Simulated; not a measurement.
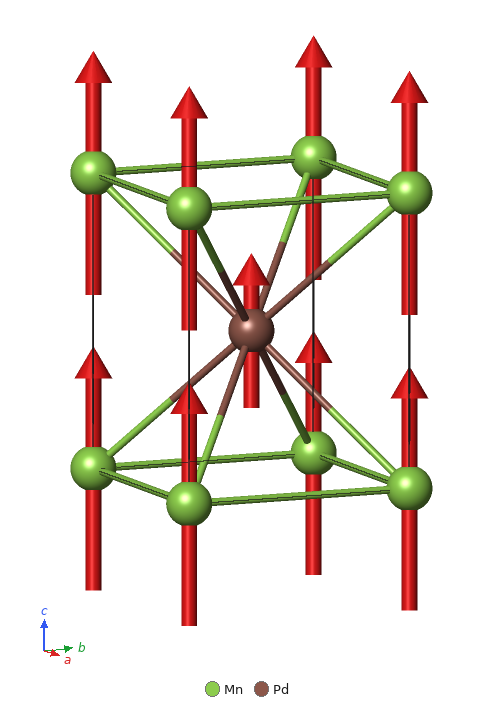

Crystal structure, ball-and-stick style, seen slightly off an axis. The parallelepiped is the simulation cell. Arrows are the site magnetic moments above 0.25 μB; longer means larger, and red and blue are up and down (without spin-orbit coupling the axis itself is arbitrary).

This is the state reached for MnPd. Computational set-up: unnamed code, DFT PBE, scalar-relativistic, plane waves, PAW, a 420 eV plane-wave basis, a 12×12×10 grid in reciprocal space, Gaussian smearing of 0.05 eV, collinear spins.

Q: Characterise the magnetic order.

A: Ferromagnetic (within this cell). Site moments: 1 Mn +3.9 μB and 1 Pd +0.4 μB. The net spin moment of the whole cell is 4.3 μB.

The structure comes from a structure as deposited in the Crystallography Open Database. Earlier steps of the study, as a rule a relaxation of our own, may have changed the cell and positions, so they can lie some per cent off the listed ones. The program was used for an electronic-structure calculation on it.

Time and hardware: the PBE single point behind this (2 atoms in its input) needed 11 s (wall time) on 4 threads of Arm Neoverse V1, with a peak memory of 0.71 GiB. The host was shared, so the time is rough. The program was a development build.
